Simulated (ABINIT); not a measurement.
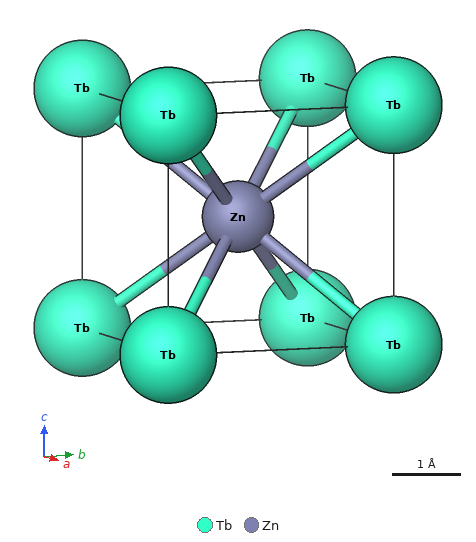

**Figure 1.** The input geometry (ball-and-stick view of the cell of the calculation, seen slightly off an axis). Near neighbours in the crystal (not all of them lie inside the picture): Tb has 8 Zn at 3.09 Å; Zn has 8 Tb at 3.09 Å.

## Hubbard response calculation of TbZn (part 1 of 3)

TbZn (Pm-3m, 2 atoms in the cell), computed with Kohn-Sham DFT of a periodic cell, LDA, DFT+U, JTH PAW LDA v2.0, spin-polarised (ABINIT 10.8.3).

The structure derives from an entry of the Crystallography Open Database.

Input file:
```
# Datasets
ndtset 2

# Pseudopotentials
pp_dirpath "./"
pseudos "Tb.LDA_PW-JTH.xml, Zn.LDA_PW-JTH.xml"

# Structure
acell 3.566 3.566 3.566 Angstrom
rprim
     1.0000000000     0.0000000000     0.0000000000
     0.0000000000     1.0000000000     0.0000000000
     0.0000000000     0.0000000000     1.0000000000
ntypat 2
znucl 65 30
natom 2
typat 1 2
xred
            0.0            0.0            0.0
            1/2            1/2            1/2

# Plane-wave basis
ecut 12.5
pawecutdg 25.0

# k points
kptopt 2
ngkpt 4 4 4
nshiftk 1
shiftk 0.0 0.0 0.0

# Exchange and correlation
ixc 7

# Bands and occupations
nband 24
occopt 3
tsmear 0.1 eV

# Spin
nsppol 2
spinat
     0.0000000000     0.0000000000     6.0000000000
     0.0000000000     0.0000000000     0.0000000000
nsym 1

# DFT+U
usepawu 1
lpawu 3 -1
upawu 0.0 0.0 eV
jpawu 0.0 0.0 eV
dmatpuopt 1

# SCF cycle
nstep 120
tolvrs 1.0e-9

# Output
prteig 0
prtebands 0
prtden 0
prtwf 0

# Linear response
irdwfk 1
macro_uj 1
pawujat 1
pawujv1 -0.1 eV
pawujv2 0.1 eV
```

File gs.abi:
```
# Pseudopotentials
pp_dirpath "./"
pseudos "Tb.LDA_PW-JTH.xml, Zn.LDA_PW-JTH.xml"

# Structure
acell 3.566 3.566 3.566 Angstrom
rprim
     1.0000000000     0.0000000000     0.0000000000
     0.0000000000     1.0000000000     0.0000000000
     0.0000000000     0.0000000000     1.0000000000
ntypat 2
znucl 65 30
natom 2
typat 1 2
xred
            0.0            0.0            0.0
            1/2            1/2            1/2

# Plane-wave basis
ecut 12.5
pawecutdg 25.0

# k points
kptopt 2
ngkpt 4 4 4
nshiftk 1
shiftk 0.0 0.0 0.0

# Exchange and correlation
ixc 7

# Bands and occupations
nband 24
occopt 3
tsmear 0.1 eV

# Spin
nsppol 2
spinat
     0.0000000000     0.0000000000     6.0000000000
     0.0000000000     0.0000000000     0.0000000000
nsym 1

# DFT+U
usepawu 1
lpawu 3 -1
upawu 0.0 0.0 eV
jpawu 0.0 0.0 eV
dmatpuopt 1

# SCF cycle
nstep 120
tolvrs 1.0e-9

# Output
prteig 0
prtebands 0
prtden 0
```

Machine: 1 thread of Intel Xeon @ 2.70GHz, 189 GiB of memory available, shared host.

Launch command:
```bash
abinit gs.abi > log 2>&1
ln -s gso_WFK runi_DS1_WFK
ln -s gso_WFK runi_DS2_WFK
abinit run.abi > log 2>&1
lruj runo_DS1_LRUJ.nc runo_DS2_LRUJ.nc > lruj.log 2>&1
```

What the program printed:
```
.Version 10.8.3 of ABINIT
 DATASET    1 : space group P1 (#  1); Bravais aP (primitive triclinic)
================================================================================
 Values of the parameters that define the memory need for DATASET  1.
     intxc =       0    ionmov =       0      iscf =      17    lmnmax =      32
     lnmax =       8     mgfft =      24  mpssoang =       4    mqgrid =    3001
     natom =       2  nloc_mem =       2    nspden =       2   nspinor =       1
    nsppol =       2      nsym =       1    n1xccc =       1    ntypat =       2
    occopt =       3   xclevel =       1
       mpw =         660          nfft =       13824          nkpt =          36
 PAW method is used; the additional fine FFT grid is defined by:
   mgfftf=        32    nfftf =     32768
================================================================================
================================================================================

 DATASET    2 : space group P1 (#  1); Bravais aP (primitive triclinic)
================================================================================
 Values of the parameters that define the memory need for DATASET  2.
     intxc =       0    ionmov =       0      iscf =      17    lmnmax =      32
     lnmax =       8     mgfft =      24  mpssoang =       4    mqgrid =    3001
     natom =       2  nloc_mem =       2    nspden =       2   nspinor =       1
    nsppol =       2      nsym =       1    n1xccc =       1    ntypat =       2
    occopt =       3   xclevel =       1
       mpw =         660          nfft =       13824          nkpt =          36
 PAW method is used; the additional fine FFT grid is defined by:
   mgfftf=        32    nfftf =     32768
================================================================================
================================================================================

--------------------------------------------------------------------------------
------------- Echo of variables that govern the present computation ------------
--------------------------------------------------------------------------------
 -outvars: echo values of preprocessed input variables --------
            acell      6.7387633650E+00  6.7387633650E+00  6.7387633650E+00 Bohr
              amu      1.58925340E+02  6.53900000E+01
         atvshift1      -0.00367   -0.00367   -0.00367   -0.00367   -0.00367
                        -0.00367   -0.00367   -0.00367   -0.00367   -0.00367
                        -0.00367   -0.00367   -0.00367   -0.00367    0.00000
                         0.00000    0.00000    0.00000    0.00000    0.00000
                         0.00000    0.00000    0.00000    0.00000    0.00000
                         0.00000    0.00000    0.00000
         atvshift2       0.00367    0.00367    0.00367    0.00367    0.00367
                         0.00367    0.00367    0.00367    0.00367    0.00367
                         0.00367    0.00367    0.00367    0.00367    0.00000
                         0.00000    0.00000    0.00000    0.00000    0.00000
                         0.00000    0.00000    0.00000    0.00000    0.00000
                         0.00000    0.00000    0.00000
           diemix      4.50000000E-01
        dmatpuopt           1
             ecut      1.25000000E+01 Hartree
           irdwfk           1
              ixc           7
           jdtset        1    2
           kptopt           2
         kptrlatt        4    0    0      0    4    0      0    0    4
          kptrlen      2.69550535E+01
            lpawu           3      -1
         macro_uj        1
            natom           2
            nband          24
        natvshift        7
           ndtset           2
            ngfft          24      24      24
          ngfftdg          32      32      32
             nkpt          36
           nspden           2
           nsppol           2
            nstep         120
             nsym           1
           ntypat           2
           occopt           3
        pawecutdg      2.50000000E+01 Hartree
           pawujv1    -3.6749322176E-03 Hartree
           pawujv2     3.6749322176E-03 Hartree
           prtden           0
        prtebands           0
           prteig           0
            prtwf           0
          spgroup           1
           spinat      0.0000000000E+00  0.0000000000E+00  6.0000000000E+00
                       0.0000000000E+00  0.0000000000E+00  0.0000000000E+00
           tolvrs      1.00000000E-09
           tsmear      3.67493222E-03 Hartree
            typat      1  2
          usepawu           1
           useylm           1
           xangst      0.0000000000E+00  0.0000000000E+00  0.0000000000E+00
                       1.7830000000E+00  1.7830000000E+00  1.7830000000E+00
            xcart      0.0000000000E+00  0.0000000000E+00  0.0000000000E+00
                       3.3693816825E+00  3.3693816825E+00  3.3693816825E+00
             xred      0.0000000000E+00  0.0000000000E+00  0.0000000000E+00
                       5.0000000000E-01  5.0000000000E-01  5.0000000000E-01
            znucl       65.00000   30.00000

================================================================================

 chkinp: Checking input parameters for consistency, jdtset=   1.

 chkinp: Checking input parameters for consistency, jdtset=   2.

================================================================================
== DATASET  1 ==================================================================

--- !DatasetInfo
iteration_state: {dtset: 1, }
dimensions: {natom: 2, nkpt: 36, mband: 24, nsppol: 2, nspinor: 1, nspden: 2, mpw: 660, }
cutoff_energies: {ecut:  12.5, pawecutdg:  25.0, }
electrons: {nelect:   3.10000000E+01, charge:   0.00000000E+00, occopt:   3.00000000E+00, tsmear:   3.67493222E-03, }
meta: {optdriver: 0, ionmov: 0, optcell: 0, iscf: 17, paral_kgb: 0, }
...

 Exchange-correlation functional for the present dataset will be:
  LDA: Perdew-Wang 92 LSD fit to Ceperley-Alder data - ixc=7
  J.P.Perdew and Y.Wang, PRB 45, 13244 (1992)

 Real(R)+Recip(G) space primitive vectors, cartesian coordinates (Bohr,Bohr^-1):
 R(1)=  6.7387634  0.0000000  0.0000000  G(1)=  0.1483952  0.0000000  0.0000000
 R(2)=  0.0000000  6.7387634  0.0000000  G(2)=  0.0000000  0.1483952  0.0000000
 R(3)=  0.0000000  0.0000000  6.7387634  G(3)=  0.0000000  0.0000000  0.1483952
 Unit cell volume ucvol=  3.0601352E+02 bohr^3
 Angles (23,13,12)=  9.00000000E+01  9.00000000E+01  9.00000000E+01 degrees

 Coarse grid specifications (used for wave-functions):

 getcut: wavevector=  0.0000  0.0000  0.0000  ngfft=  24  24  24
         ecut(hartree)=     12.500   => boxcut(ratio)=   2.23775

 getcut : COMMENT -
  Note that boxcut > 2.2 ; recall that boxcut=Gcut(box)/Gcut(sphere) = 2
  is sufficient for exact treatment of convolution.
  Such a large boxcut is a waste : you could raise ecut
  e.g. ecut=   15.648468 Hartrees makes boxcut=2

 Fine grid specifications (used for densities):

 getcut: wavevector=  0.0000  0.0000  0.0000  ngfft=  32  32  32
         ecut(hartree)=     25.000   => boxcut(ratio)=   2.10977

--- Pseudopotential description ------------------------------------------------
- pspini: atom type   1  psp file is ./Tb.LDA_PW-JTH.xml
 Pseudopotential format is: paw10
 basis_size (lnmax)=  8 (lmn_size= 32), orbitals=   0   0   1   1   2   2   3   3
 Spheres core radius: rc_sph= 2.50265922
 Shapefunction is SIN type: shapef(r)=[sin(pi*r/rshp)/(pi*r/rshp)]**2
 Radius for shape functions =  2.31081678
 Compensation charge density is not taken into account in XC energy/potential

- pspini: atom type   2  psp file is ./Zn.LDA_PW-JTH.xml
 Pseudopotential format is: paw10
 basis_size (lnmax)=  6 (lmn_size= 18), orbitals=   0   0   1   1   2   2
 Spheres core radius: rc_sph= 2.30769763
 Shapefunction is SIN type: shapef(r)=[sin(pi*r/rshp)/(pi*r/rshp)]**2
 Radius for shape functions =  1.80965103
 Compensation charge density is not taken into account in XC energy/potential

   2.96717735E+03                                ecore*ucvol(ha*bohr**3)
--------------------------------------------------------------------------------

-inwffil : will read wavefunctions from disk file runi_DS1_WFK

 ******************************************
 DFT+U Method used: FLL
 ******************************************

================================================================================

--- !BeginCycle
iteration_state: {dtset: 1, }
solver: {iscf: 17, nstep: 120, nline: 4, wfoptalg: 10, }
tolerances: {tolvrs: 1.00E-09, }
...

     iter   Etot(hartree)      deltaE(h)  residm     nres2   difmagsph maxmagsph
 ETOT  1  -195.17958867792    -1.952E+02 5.550E-04 9.502E-02 5.748E+00 5.748E+00
 ETOT  2  -195.19389394669    -1.431E-02 1.123E-04 3.938E+00 9.240E-01 6.672E+00
 ETOT  3  -195.17942931135     1.446E-02 1.346E-02 7.423E-02 9.221E-01 5.750E+00
 ETOT  4  -195.17932434049     1.050E-04 3.610E-04 4.882E-04 1.298E-01 5.879E+00
 ETOT  5  -195.17935247676    -2.814E-05 1.227E-04 2.051E-03 1.406E-02 5.865E+00
 ETOT  6  -195.17935271897    -2.422E-07 8.236E-04 7.502E-04 9.653E-03 5.875E+00
 ETOT  7  -195.17935232540     3.936E-07 3.356E-04 1.722E-04 9.591E-03 5.885E+00
 ETOT  8  -195.17935237549    -5.009E-08 5.451E-04 1.665E-04 1.880E-04 5.884E+00
 ETOT  9  -195.17935181336     5.621E-07 2.456E-04 9.433E-06 4.629E-03 5.889E+00
 ETOT 10  -195.17935177539     3.796E-08 3.842E-04 1.604E-05 2.099E-03 5.891E+00
 ETOT 11  -195.17935178452    -9.124E-09 1.715E-04 2.247E-05 5.899E-04 5.892E+00
 ETOT 12  -195.17935174087     4.365E-08 2.710E-04 3.544E-06 2.761E-03 5.889E+00
 ETOT 13  -195.17935174295    -2.086E-09 1.501E-04 2.947E-06 3.620E-05 5.889E+00
 ETOT 14  -195.17935174330    -3.499E-10 1.869E-04 2.971E-06 1.131E-05 5.889E+00
 ETOT 15  -195.17935173994     3.360E-09 2.161E-04 1.284E-06 2.570E-04 5.889E+00
 ETOT 16  -195.17935173816     1.782E-09 1.270E-04 2.477E-07 2.793E-04 5.890E+00
 ETOT 17  -195.17935173782     3.392E-10 2.934E-04 3.991E-08 1.032E-04 5.890E+00
 ETOT 18  -195.17935173783    -4.547E-12 8.516E-05 1.485E-09 6.328E-05 5.890E+00
 ETOT 19  -195.17935173785    -2.439E-11 3.732E-04 1.250E-08 4.497E-05 5.890E+00
 ETOT 20  -195.17935173783     2.370E-11 6.954E-05 1.303E-09 2.908E-05 5.890E+00
 ETOT 21  -195.17935173783     7.105E-13 4.446E-04 4.949E-10 5.923E-06 5.890E+00

 At SCF step   21       nres2   =  4.95E-10 < tolvrs=  1.00E-09 =>converged.

 Cartesian components of stress tensor (hartree/bohr^3)
  sigma(1 1)=  2.92125038E-04  sigma(3 2)=  2.87680856E-09
  sigma(2 2)=  2.92118224E-04  sigma(3 1)= -3.87576323E-09
  sigma(3 3)=  2.92109519E-04  sigma(2 1)= -1.80934898E-09

--- !ResultsGS
iteration_state: {dtset: 1, }
comment   : Summary of ground state results
lattice_vectors:
- [  6.7387634,   0.0000000,   0.0000000, ]
- [  0.0000000,   6.7387634,   0.0000000, ]
- [  0.0000000,   0.0000000,   6.7387634, ]
lattice_lengths: [   6.73876,    6.73876,    6.73876, ]
lattice_angles: [ 90.000,  90.000,  90.000, ] # degrees, (23, 13, 12)
lattice_volume:   3.0601352E+02
convergence: {deltae:  7.105E-13, res2:  4.949E-10, residm:  4.446E-04, diffor: null, }
etotal    :  -1.95179352E+02
entropy   :   0.00000000E+00
fermie    :   1.77873172E-01
cartesian_stress_tensor: # hartree/bohr^3
- [  2.92125038E-04,  -1.80934898E-09,  -3.87576323E-09, ]
- [ -1.80934898E-09,   2.92118224E-04,   2.87680856E-09, ]
- [ -3.87576323E-09,   2.87680856E-09,   2.92109519E-04, ]
pressure_GPa:  -8.5944E+00
xred      :
- [  0.0000E+00,   0.0000E+00,   0.0000E+00, Tb]
- [  5.0000E-01,   5.0000E-01,   5.0000E-01, Zn]
cartesian_forces: # hartree/bohr
- [ -4.97276209E-10,   1.86404989E-09,   3.41844236E-09, ]
- [  4.97276209E-10,  -1.86404989E-09,  -3.41844236E-09, ]
force_length_stats: {min:   3.92526608E-09, max:   3.92526608E-09, mean:   3.92526608E-09, }
...

 Integrated electronic and magnetization densities in atomic spheres:
 ------------------------------------------------------------------------------------------------------------
 Radius=ratsph(iatom), smearing ratsm=  0.0000. Diff(up-dn)=approximate z local magnetic moment.
    Atom    Radius    up_density   dn_density  Total(up+dn)  Diff(up-dn)
    1 Tb   2.50266    11.223308     5.333564     16.556872     5.889744
    2 Zn   2.30770     5.393545     5.388529     10.782074     0.005016
 ------------------------------------------------------------------------------------------------------------
  Sum:                16.616853    10.722093     27.338946     5.894760
 Total magnetization (from the atomic spheres):                5.894760
 Total magnetization (exact up - dn):                          6.085993

 ---------- DFT+U DATA ---------------------------------------------------

 ====== For Atom     1, occupations for correlated orbitals. lpawu =   3

 Atom   1. Occ. for lpawu and for spin  1 =   6.83768
 Atom   1. Occ. for lpawu and for spin  2 =   1.19323
 => On atom   1,  local Mag. for lpawu is       -5.644454

 == Occupation matrix for correlated orbitals:

 Occupation matrix for spin  1
     0.97686   -0.00000   -0.00077    0.00000    0.00000    0.00000   -0.00000
    -0.00000    0.97533   -0.00000    0.00000    0.00000   -0.00000   -0.00000
    -0.00077   -0.00000    0.97726    0.00000   -0.00000   -0.00000   -0.00000
     0.00000    0.00000    0.00000    0.97627   -0.00000   -0.00000   -0.00000
     0.00000    0.00000   -0.00000   -0.00000    0.97726   -0.00000    0.00077
     0.00000   -0.00000   -0.00000   -0.00000   -0.00000    0.97785   -0.00000
    -0.00000   -0.00000   -0.00000   -0.00000    0.00077   -0.00000    0.97686

 Occupation matrix for spin  2
     0.16681   -0.00000   -0.01250   -0.00000    0.00000    0.00000   -0.00000
    -0.00000    0.17300   -0.00000    0.00000    0.00000    0.00000   -0.00000
    -0.01250   -0.00000    0.17326    0.00000   -0.00000   -0.00000   -0.00000
    -0.00000    0.00000    0.00000    0.15712   -0.00000   -0.00000    0.00000
     0.00000    0.00000   -0.00000   -0.00000    0.17327   -0.00000    0.01250
     0.00000    0.00000   -0.00000   -0.00000   -0.00000    0.18295   -0.00000
    -0.00000   -0.00000   -0.00000    0.00000    0.01250   -0.00000    0.16681

 ---------- calculate U, (J) start ----------

 All pawujat  ok and equal to   1
 macro_uj=1 and nspden=2: standard determination of Hubbard U-parameter

*********************************************************************
************************  Linear Response U  ************************

 Info printed for perturbed atom:    1

  Perturbations           Occupations
 --------------- -----------------------------
    alpha [eV]     Unscreened      Screened
 --------------- -----------------------------
   0.0000000000   8.0179125585   8.0179125585
  -0.1000000000   8.0820713583   8.0309199296

                    Scalar response functions:
                    Chi0 [eV^-1]:     -1.42575
                    Chi [eV^-1]:      -0.13007

 The scalar U from the two-point regression scheme is   6.98656 eV.
*********************************************************************
*********************************************************************
Note: For more reliable linear regressions of the response
matrices, it is advised that you have more than two points.
See the LRUJ protocol for more information.

 URES      ii    nat       r_max    U(J)[eV]   U_ASA[eV]   U_inf[eV]
 URES       1      1     0.00000     1.74664     1.68587     1.65198
 URES       2      8    11.67190     6.12403     5.91097     5.79214
 URES       3     27    11.67190     6.72813     6.49406     6.36351
 URES       4     64    23.34380     6.87742     6.63815     6.50471
 URES       5    125    23.34380     6.93067     6.68955     6.55507
 URES       6    216    35.01560     6.95422     6.71228     6.57734
```

Cost: the ABINIT run behind this (2 atoms in its input) took 4.6 min on one thread of Intel Xeon at 2.7 GHz. The machine was shared, so the time is rough.
